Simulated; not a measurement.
**C4H7 radical: a spread of methods and bases**

How do the results and run time of C4H7 radical respond when the settings are drawn wide?

The runs use an electronic-structure code, Gaussian basis; the settings change from run to run.

1 further run of the same task is left out (it didn't finish).

### 1 The relaxed structure

The structure was relaxed beforehand with PBE0-D4 in a triple-zeta def2 set.

SMILES `[CH]1CCC1`, 11 atoms, charge 0, spin multiplicity 2.

Atoms are counted from 1 here; the program's logs count them from 0.

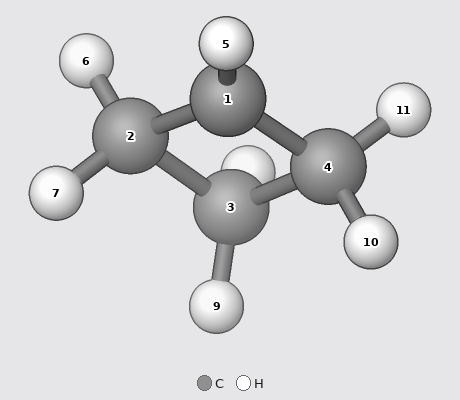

The structure; carbon grey, hydrogen white; atoms are numbered from 1 in the order of the file.

As a file:

```xyz
11
C4H7
C    -0.33401    0.67108   -0.85747
C    -0.00525    0.93876    0.57378
C     0.28409   -0.57797    0.73011
C    -0.05788   -0.79317   -0.76834
H    -0.64323    1.31265   -1.67325
H    -0.82730    1.32237    1.19126
H     0.85684    1.59487    0.74986
H    -0.38281   -1.09359    1.42165
H     1.31334   -0.81737    0.99868
H     0.77313   -1.15959   -1.38465
H    -0.91171   -1.45503   -0.96103
```

### 2 wB97/cc-pVTZ-DK

Options: a grid of angular degree 11, relativity set to scalar.

in.yaml

```yaml
crystal:
  periodic: [false, false, false]
  atoms:
    - {symbol: C, position_ang: [-0.334009, 0.671080, -0.857472]}
    - {symbol: C, position_ang: [-0.005248, 0.938761, 0.573783]}
    - {symbol: C, position_ang: [0.284086, -0.577967, 0.730110]}
    - {symbol: C, position_ang: [-0.057879, -0.793173, -0.768343]}
    - {symbol: H, position_ang: [-0.643233, 1.312649, -1.673250]}
    - {symbol: H, position_ang: [-0.827305, 1.322369, 1.191260]}
    - {symbol: H, position_ang: [0.856839, 1.594872, 0.749862]}
    - {symbol: H, position_ang: [-0.382809, -1.093594, 1.421650]}
    - {symbol: H, position_ang: [1.313336, -0.817371, 0.998678]}
    - {symbol: H, position_ang: [0.773131, -1.159591, -1.384652]}
    - {symbol: H, position_ang: [-0.911709, -1.455034, -0.961027]}
basis:
  gaussian: {orbitals: cc-pVTZ-DK, final_grid: {core_spheres: 5, valence_spheres: 4, degree: 11}}
magnetization: {spin_polarized: true, initial_magnetization: 1}
hamiltonian: {xc: {name: wB97}, pseudopotentials: {relativity: scalar}}
output: {forces: true}
```

On the command line:

```
> dft run in.yaml --threads 4 --pin off --events-out ev --progress --plain --max-ram 10444MiB
```

What it wrote:

```text
Functional definition: wB97
  name "wB97"
  cite "Chai & Head-Gordon, J. Chem. Phys. 128, 084106 (2008) doi:10.1063/1.2834918"
  cite "Becke, J. Chem. Phys. 107, 8554 (1997) doi:10.1063/1.475007"
  parameter omega = 0.4/bohr
  parameter cx1 = 1.13116
  parameter cx2 = -2.74915
  parameter cx3 = 12.0900
  parameter cx4 = -5.71642
  parameter css1 = -2.55352
  parameter css2 = 11.8926
  parameter css3 = -26.9452
  parameter css4 = 17.0927
  parameter cos1 = 3.99051
  parameter cos2 = -17.0066
  parameter cos3 = 1.07292
  parameter cos4 = 8.88211
  # The coefficients of nought are those of the uniform gas.
  exchange = spin_sum(e_x_unif_sr(omega)*poly(b97_u_x, 1, cx1, cx2, cx3, cx4)) + exact_x_lr(omega)
  correlation = spin_sum(e_c_pw_same_spin*poly(b97_u_same, 1, css1, css2, css3, css4))
      + integral(e_c_pw_opposite_spin*poly(b97_u_opposite, 1, cos1, cos2, cos3, cos4))
1080 factors; their error is unknown
366 factors; integrals over basis functions are off by at most 1.5e-5 eV
mean field evaluation 1: about -4258.9417 eV, gradient 2.5e1 eV
mean field evaluation 2: about -4260.5658 eV, gradient 1.8e1 eV
mean field evaluation 4: about -4262.0709 eV, gradient 4.9e-1 eV
mean field evaluation 8: about -4262.0556 eV, gradient 3.2e-2 eV
mean field evaluation 16: about -4262.0266 eV, gradient 7.4e-5 eV
mean field -4262.02662026 eV, -156.6265893890 hartree, gradient 3.3e-5 eV, S^2 0.755724; 0 other end points of the search recorded, 0 dependent functions left out
the calculation of the forces begins
reference -4262.02661707 eV, -156.6265892721 hartree; 16, 15 occupied and 202, 203 virtual orbitals, 1080 factors
Total energy: -4262.02661707 eV, -156.6265892721 hartree
Relativity: scalar
Atom 0 at    -0.334009     0.671080    -0.857472 Å, force     0.015776    -0.025702     0.032552 eV/Å
Atom 1 at    -0.005248     0.938761     0.573783 Å, force     0.000800     0.221282     0.144818 eV/Å
Atom 2 at     0.284086    -0.577967     0.730110 Å, force     0.050189    -0.107701     0.137007 eV/Å
Atom 3 at    -0.057879    -0.793173    -0.768343 Å, force    -0.011958    -0.195258    -0.177959 eV/Å
Atom 4 at    -0.643233     1.312649    -1.673250 Å, force    -0.001335    -0.002658     0.003471 eV/Å
Atom 5 at    -0.827305     1.322369     1.191260 Å, force     0.010490    -0.081106    -0.068975 eV/Å
Atom 6 at     0.856839     1.594872     0.749862 Å, force    -0.016305    -0.088934    -0.066187 eV/Å
Atom 7 at    -0.382809    -1.093594     1.421650 Å, force    -0.030312     0.053085    -0.067326 eV/Å
Atom 8 at     1.313336    -0.817371     0.998678 Å, force    -0.022022     0.053637    -0.068318 eV/Å
Atom 9 at     0.773131    -1.159591    -1.384652 Å, force    -0.010929     0.086795     0.069987 eV/Å
Atom 10 at    -0.911709    -1.455034    -0.961027 Å, force     0.015607     0.086561     0.060931 eV/Å
Dipole moment:     0.014078    -0.022937     0.029047 e Å
```

Wall time 2.7 s (4 threads of Arm Neoverse V1, shared host).

Largest force 0.264 eV/Å, dipole 0.19 D, ⟨S²⟩ 0.756.

### 3 RPA/6-31++G**

This run has atoms shaken by 0.03 Å, high accuracy.

in.yaml

```yaml
crystal:
  periodic: [false, false, false]
  atoms:
    - {symbol: C, position_ang: [-0.387948, 0.643350, -0.842311]}
    - {symbol: C, position_ang: [0.011203, 0.911292, 0.543061]}
    - {symbol: C, position_ang: [0.310742, -0.602814, 0.761241]}
    - {symbol: C, position_ang: [-0.045504, -0.815846, -0.767984]}
    - {symbol: H, position_ang: [-0.647934, 1.309335, -1.703352]}
    - {symbol: H, position_ang: [-0.827729, 1.364388, 1.210751]}
    - {symbol: H, position_ang: [0.865738, 1.580926, 0.731015]}
    - {symbol: H, position_ang: [-0.320802, -1.134395, 1.403458]}
    - {symbol: H, position_ang: [1.248097, -0.766674, 0.965582]}
    - {symbol: H, position_ang: [0.788613, -1.098600, -1.329129]}
    - {symbol: H, position_ang: [-0.886829, -1.436554, -0.953335]}
basis:
  gaussian: {orbitals: "6-31++G**"}
magnetization: {spin_polarized: true, initial_magnetization: 1}
hamiltonian: {xc: {name: r2SCAN}}
correlation: {method: rpa}
accuracy: high
```

The command is unchanged.

What it wrote:

```text
Functional definition: r2SCAN
  name "r2SCAN"
  cite "Furness, Kaplan, Ning, Perdew & Sun, J. Phys. Chem. Lett. 11, 8208 (2020) doi:10.1021/acs.jpclett.0c02405"
  cite "Furness, Kaplan, Ning, Perdew & Sun, J. Phys. Chem. Lett. 11, 9248 (2020) doi:10.1021/acs.jpclett.0c03077"
  parent r2scan
  parameter k0 = 0.174
  parameter k1 = 0.065
  parameter a1 = 4.9479
  exchange = r2scan_x(k0 = k0, k1 = k1, a1 = a1)
  correlation = r2scan_c
2629 factors; integrals over basis functions are off by at most 3.4e-9 eV
mean field evaluation 1: about -4243.3235 eV, gradient 5.1e1 eV
mean field evaluation 2: about -4243.3242 eV, gradient 5.1e1 eV
mean field evaluation 4: about -4256.6778 eV, gradient 4.9e0 eV
mean field evaluation 8: about -4256.7993 eV, gradient 1.8e-1 eV
mean field evaluation 16: about -4256.7995 eV, gradient 1.4e-4 eV
mean field -4256.79951239 eV, -156.4344967181 hartree, gradient 4.7e-8 eV, S^2 0.757596; 0 other end points of the search recorded, 0 dependent functions left out
4 core orbitals not correlated: weight in the atoms' cores, before any rotation towards them, 1.000 or more for the frozen orbitals, at most 0.000 for the correlated occupied ones
reference -4229.74704120 eV, -155.4403367385 hartree; 12, 11 occupied and 102, 103 virtual orbitals, 2629 factors
Total energy: -4253.59435345 eV, -156.3167092996 hartree
```

Run time: 14 s. Hardware: 4 threads of Arm Neoverse V1, shared host; peak memory 0.67 GiB.

⟨S²⟩ 0.758.

### 4 rPW86-PBE/STO-3G

This run has charge +1, multiplicity 1, unrestricted orbitals, D3(BJ) dispersion.

in.yaml

```yaml
crystal:
  periodic: [false, false, false]
  atoms:
    - {symbol: C, position_ang: [-0.334009, 0.671080, -0.857472]}
    - {symbol: C, position_ang: [-0.005248, 0.938761, 0.573783]}
    - {symbol: C, position_ang: [0.284086, -0.577967, 0.730110]}
    - {symbol: C, position_ang: [-0.057879, -0.793173, -0.768343]}
    - {symbol: H, position_ang: [-0.643233, 1.312649, -1.673250]}
    - {symbol: H, position_ang: [-0.827305, 1.322369, 1.191260]}
    - {symbol: H, position_ang: [0.856839, 1.594872, 0.749862]}
    - {symbol: H, position_ang: [-0.382809, -1.093594, 1.421650]}
    - {symbol: H, position_ang: [1.313336, -0.817371, 0.998678]}
    - {symbol: H, position_ang: [0.773131, -1.159591, -1.384652]}
    - {symbol: H, position_ang: [-0.911709, -1.455034, -0.961027]}
basis:
  gaussian: {orbitals: STO-3G}
total_charge: 1
magnetization: {spin_polarized: true, initial_magnetization: 0}
hamiltonian: {xc: {name: rPW86-PBE}, dispersion: d3bj}
output: {forces: true}
```

Same command.

What it wrote:

```text
Functional definition: rPW86-PBE
  name "rPW86-PBE"
  cite "Murray, Lee & Langreth, J. Chem. Theory Comput. 5, 2754 (2009) doi:10.1021/ct900365q"
  cite "Perdew, Burke & Ernzerhof, Phys. Rev. Lett. 77, 3865 (1996) doi:10.1103/PhysRevLett.77.3865"
  parent pbe
  exchange = rpw86_x
  correlation = pbe_c
372 factors; integrals over basis functions are off by at most 5.7e-5 eV
mean field evaluation 1: about -4210.3532 eV, gradient 1.4e1 eV
mean field evaluation 2: about -4203.6003 eV, gradient 3.4e1 eV
mean field evaluation 4: about -4211.6184 eV, gradient 6.4e-1 eV
mean field evaluation 8: about -4211.4718 eV, gradient 5.9e-2 eV
mean field -4211.47179540 eV, -154.7687338429 hartree, gradient 8.1e-6 eV, S^2 0.000000; 0 other end points of the search recorded, 0 dependent functions left out
the calculation of the forces begins
reference -4211.47186494 eV, -154.7687363983 hartree; 15, 15 occupied and 12, 12 virtual orbitals, 372 factors
Total energy: -4211.66580810 eV, -154.7758636782 hartree
Atom 0 at    -0.334009     0.671080    -0.857472 Å, force     0.287964    -0.386199     0.487075 eV/Å
Atom 1 at    -0.005248     0.938761     0.573783 Å, force     0.060202    -0.971478    -0.203680 eV/Å
Atom 2 at     0.284086    -0.577967     0.730110 Å, force     0.340639    -0.696172     0.885000 eV/Å
Atom 3 at    -0.057879    -0.793173    -0.768343 Å, force     0.102905     0.436615     0.887495 eV/Å
Atom 4 at    -0.643233     1.312649    -1.673250 Å, force    -0.611780     1.194619    -1.517600 eV/Å
Atom 5 at    -0.827305     1.322369     1.191260 Å, force    -0.888171     0.689142     0.397765 eV/Å
Atom 6 at     0.856839     1.594872     0.749862 Å, force     0.719712     0.953439    -0.038421 eV/Å
Atom 7 at    -0.382809    -1.093594     1.421650 Å, force    -0.514597    -0.339415     0.458165 eV/Å
Atom 8 at     1.313336    -0.817371     0.998678 Å, force     0.744244    -0.130381     0.139096 eV/Å
Atom 9 at     0.773131    -1.159591    -1.384652 Å, force     0.683859    -0.227440    -0.953527 eV/Å
Atom 10 at    -0.911709    -1.455034    -0.961027 Å, force    -0.924977    -0.522732    -0.541368 eV/Å
Dipole moment:    -0.118541     0.245663    -0.312364 e Å
```

It took 1.6 s on 4 threads of Arm Neoverse V1, shared host.

Largest force 2.026 eV/Å, ⟨S²⟩ 0.000.

### 5 RPBE/def2-SVP

Options: D3(BJ) with three-body dispersion.

in.yaml: that of step 4 with these lines changed.

```diff
@@ -15,6 +15,5 @@
 basis:
-  gaussian: {orbitals: STO-3G}
-total_charge: 1
-magnetization: {spin_polarized: true, initial_magnetization: 0}
-hamiltonian: {xc: {name: rPW86-PBE}, dispersion: d3bj}
+  gaussian: {orbitals: def2-SVP}
+magnetization: {spin_polarized: true, initial_magnetization: 1}
+hamiltonian: {xc: {name: RPBE}, dispersion: d3bjatm}
 output: {forces: true}
```

Launched as before.

What it wrote:

```text
Functional definition: RPBE
  name "RPBE"
  cite "Hammer, Hansen & Nørskov, Phys. Rev. B 59, 7413 (1999) doi:10.1103/PhysRevB.59.7413"
  cite "Perdew, Burke & Ernzerhof, Phys. Rev. Lett. 77, 3865 (1996) doi:10.1103/PhysRevLett.77.3865"
  parameter kappa = 0.804
  parameter beta = 0.06672455060314922
  exchange = rpbe_x(kappa = kappa, mu = beta*pi^2/3)
  correlation = pbe_c(beta = beta)
1038 factors; their error is unknown
mean field evaluation 1: about -4248.0742 eV, gradient 4.1e1 eV
mean field evaluation 2: about -4234.0328 eV, gradient 6.6e1 eV
mean field evaluation 4: about -4257.1346 eV, gradient 1.3e0 eV
mean field evaluation 8: about -4257.0788 eV, gradient 4.6e-2 eV
mean field evaluation 16: about -4257.0788 eV, gradient 1.9e-5 eV
mean field -4257.07879747 eV, -156.4447602554 hartree, gradient 1.9e-5 eV, S^2 0.754189; 0 other end points of the search recorded, 0 dependent functions left out
the calculation of the forces begins
reference -4257.07882644 eV, -156.4447613200 hartree; 16, 15 occupied and 75, 76 virtual orbitals, 1038 factors
Total energy: -4258.07380802 eV, -156.4813262188 hartree
Atom 0 at    -0.334009     0.671080    -0.857472 Å, force    -0.000024    -0.004552     0.005877 eV/Å
Atom 1 at    -0.005248     0.938761     0.573783 Å, force    -0.003700    -0.146309    -0.109101 eV/Å
Atom 2 at     0.284086    -0.577967     0.730110 Å, force    -0.009267     0.012661    -0.015982 eV/Å
Atom 3 at    -0.057879    -0.793173    -0.768343 Å, force     0.004968     0.142139     0.114438 eV/Å
Atom 4 at    -0.643233     1.312649    -1.673250 Å, force    -0.186320     0.379564    -0.482507 eV/Å
Atom 5 at    -0.827305     1.322369     1.191260 Å, force    -0.423853     0.221902     0.342051 eV/Å
Atom 6 at     0.856839     1.594872     0.749862 Å, force     0.446338     0.362657     0.113620 eV/Å
Atom 7 at    -0.382809    -1.093594     1.421650 Å, force    -0.342619    -0.261584     0.350984 eV/Å
Atom 8 at     1.313336    -0.817371     0.998678 Å, force     0.527546    -0.119152     0.133101 eV/Å
Atom 9 at     0.773131    -1.159591    -1.384652 Å, force     0.428752    -0.217170    -0.335710 eV/Å
Atom 10 at    -0.911709    -1.455034    -0.961027 Å, force    -0.441823    -0.370154    -0.116772 eV/Å
Dipole moment:     0.015286    -0.025905     0.032830 e Å
```

Run time: 1.2 s. Hardware: 4 threads of Arm Neoverse V1, shared host.

Largest force 0.642 eV/Å, dipole 0.21 D, ⟨S²⟩ 0.754.

### 6 r2SCAN/def2-TZVPP

Set apart from the defaults: restricted open-shell orbitals, atoms shaken by 0.08 Å, D3(BJ) dispersion.

in.yaml

```yaml
crystal:
  periodic: [false, false, false]
  atoms:
    - {symbol: C, position_ang: [-0.197892, 0.529991, -0.965997]}
    - {symbol: C, position_ang: [0.185470, 0.963532, 0.633343]}
    - {symbol: C, position_ang: [0.301035, -0.548146, 0.667264]}
    - {symbol: C, position_ang: [0.014718, -0.668020, -0.872073]}
    - {symbol: H, position_ang: [-0.698114, 1.175966, -1.642436]}
    - {symbol: H, position_ang: [-0.786045, 1.220371, 0.966685]}
    - {symbol: H, position_ang: [0.793388, 1.657522, 0.742037]}
    - {symbol: H, position_ang: [-0.352468, -1.220413, 1.513945]}
    - {symbol: H, position_ang: [1.284696, -0.771657, 0.933878]}
    - {symbol: H, position_ang: [0.751593, -1.158152, -1.249047]}
    - {symbol: H, position_ang: [-0.927903, -1.558764, -0.986760]}
basis:
  gaussian: {orbitals: def2-TZVPP}
magnetization: {spin_polarized: false, initial_magnetization: 1}
hamiltonian: {xc: {name: r2SCAN}, dispersion: d3bj}
```

Launched as before.

What it wrote:

```text
Warning: the engine holds no damping parameters fitted to this dispersion correction and functional, so the run takes those fitted to r2scan beside the three-body term, which d3bj leaves out (hamiltonian.dispersion, under Limitations)
Functional definition: r2SCAN
  name "r2SCAN"
  cite "Furness, Kaplan, Ning, Perdew & Sun, J. Phys. Chem. Lett. 11, 8208 (2020) doi:10.1021/acs.jpclett.0c02405"
  cite "Furness, Kaplan, Ning, Perdew & Sun, J. Phys. Chem. Lett. 11, 9248 (2020) doi:10.1021/acs.jpclett.0c03077"
  parent r2scan
  parameter k0 = 0.174
  parameter k1 = 0.065
  parameter a1 = 4.9479
  exchange = r2scan_x(k0 = k0, k1 = k1, a1 = a1)
  correlation = r2scan_c
1133 factors; their error is unknown
mean field evaluation 1: about -4239.7473 eV, gradient 7.6e1 eV
mean field evaluation 2: about -4215.8248 eV, gradient 1.2e2 eV
mean field evaluation 4: about -4253.9558 eV, gradient 8.8e0 eV
mean field evaluation 8: about -4254.1719 eV, gradient 2.7e-1 eV
mean field evaluation 16: about -4254.1338 eV, gradient 5.1e-4 eV
mean field -4254.13376085 eV, -156.3365321556 hartree, gradient 2.2e-5 eV, S^2 0.750000; 0 other end points of the search recorded, 0 dependent functions left out
reference -4254.13377426 eV, -156.3365326486 hartree; 16, 15 occupied and 206, 207 virtual orbitals, 1133 factors
Total energy: -4254.18524027 eV, -156.3384239896 hartree
```

Wall time 6 s (4 threads of Arm Neoverse V1, shared host).

### 7 B2GP-PLYP/cc-pVTZ-DK

This run has finite nuclei, high accuracy.

in.yaml

```yaml
crystal:
  periodic: [false, false, false]
  atoms:
    - {symbol: C, position_ang: [-0.334009, 0.671080, -0.857472]}
    - {symbol: C, position_ang: [-0.005248, 0.938761, 0.573783]}
    - {symbol: C, position_ang: [0.284086, -0.577967, 0.730110]}
    - {symbol: C, position_ang: [-0.057879, -0.793173, -0.768343]}
    - {symbol: H, position_ang: [-0.643233, 1.312649, -1.673250]}
    - {symbol: H, position_ang: [-0.827305, 1.322369, 1.191260]}
    - {symbol: H, position_ang: [0.856839, 1.594872, 0.749862]}
    - {symbol: H, position_ang: [-0.382809, -1.093594, 1.421650]}
    - {symbol: H, position_ang: [1.313336, -0.817371, 0.998678]}
    - {symbol: H, position_ang: [0.773131, -1.159591, -1.384652]}
    - {symbol: H, position_ang: [-0.911709, -1.455034, -0.961027]}
basis:
  gaussian: {orbitals: cc-pVTZ-DK, nuclear_model: gaussian}
magnetization: {spin_polarized: true, initial_magnetization: 1}
hamiltonian: {xc: {name: B2GP-PLYP}}
accuracy: high
output: {forces: true}
```

Launched as before.

What it wrote:

```text
Functional definition: B2GP-PLYP
  name "B2GP-PLYP"
  cite "Karton, Tarnopolsky, Lamère, Schatz & Martin, J. Phys. Chem. A 112, 12868 (2008) doi:10.1021/jp801805p"
  cite "Becke, Phys. Rev. A 38, 3098 (1988) doi:10.1103/PhysRevA.38.3098"
  cite "Lee, Yang & Parr, Phys. Rev. B 37, 785 (1988) doi:10.1103/PhysRevB.37.785"
  parameter a = 0.65
  parameter c = 0.36
  exchange = (1 - a)*b88_x + a*exact_x
  correlation = (1 - c)*lyp_c + c*(mp2_os + mp2_ss)
3920 factors; integrals over basis functions are off by at most 3.2e-9 eV
mean field evaluation 1: about -4245.9593 eV, gradient 2.9e1 eV
mean field evaluation 2: about -4246.1226 eV, gradient 2.9e1 eV
mean field evaluation 4: about -4250.3856 eV, gradient 2.2e0 eV
mean field evaluation 8: about -4250.4310 eV, gradient 2.2e-1 eV
mean field evaluation 16: about -4250.4318 eV, gradient 6.5e-4 eV
mean field -4250.43178057 eV, -156.2004868899 hartree, gradient 2.4e-8 eV, S^2 0.759473; 0 other end points of the search recorded, 0 dependent functions left out
4 core orbitals not correlated: weight in the atoms' cores, before any rotation towards them, 1.000 or more for the frozen orbitals, at most 0.000 for the correlated occupied ones
reference -4250.43180051 eV, -156.2004876225 hartree; 12, 11 occupied and 202, 203 virtual orbitals, 3920 factors
second order -20.39104492 eV of doubles, -0.00000000 eV of singles
the calculation of the forces begins
mean field evaluation 32: about -4250.4318 eV, gradient 2.4e-8 eV
Total energy: -4257.77257668 eV, -156.4702561710 hartree
Relativity: scalar
Atom 0 at    -0.334009     0.671080    -0.857472 Å, force    -0.100297     0.201507    -0.256095 eV/Å
Atom 1 at    -0.005248     0.938761     0.573783 Å, force     0.013944     0.312224     0.229517 eV/Å
Atom 2 at     0.284086    -0.577967     0.730110 Å, force     0.096204    -0.212158     0.269992 eV/Å
Atom 3 at    -0.057879    -0.793173    -0.768343 Å, force    -0.004771    -0.300362    -0.245179 eV/Å
Atom 4 at    -0.643233     1.312649    -1.673250 Å, force     0.054457    -0.115822     0.147315 eV/Å
Atom 5 at    -0.827305     1.322369     1.191260 Å, force     0.126003    -0.069495    -0.100384 eV/Å
Atom 6 at     0.856839     1.594872     0.749862 Å, force    -0.132513    -0.110681    -0.031833 eV/Å
Atom 7 at    -0.382809    -1.093594     1.421650 Å, force     0.101838     0.081696    -0.109429 eV/Å
Atom 8 at     1.313336    -0.817371     0.998678 Å, force    -0.159145     0.040039    -0.045390 eV/Å
Atom 9 at     0.773131    -1.159591    -1.384652 Å, force    -0.127189     0.063371     0.103043 eV/Å
Atom 10 at    -0.911709    -1.455034    -0.961027 Å, force     0.131469     0.109682     0.038442 eV/Å
Dipole moment:     0.013296    -0.021590     0.027339 e Å
```

Wall time 65 s (4 threads of Arm Neoverse V1, shared host); peak memory 1.8 GiB.

Largest force 0.388 eV/Å, dipole 0.18 D, ⟨S²⟩ 0.759.

(Part 1 of 2 ends here.)
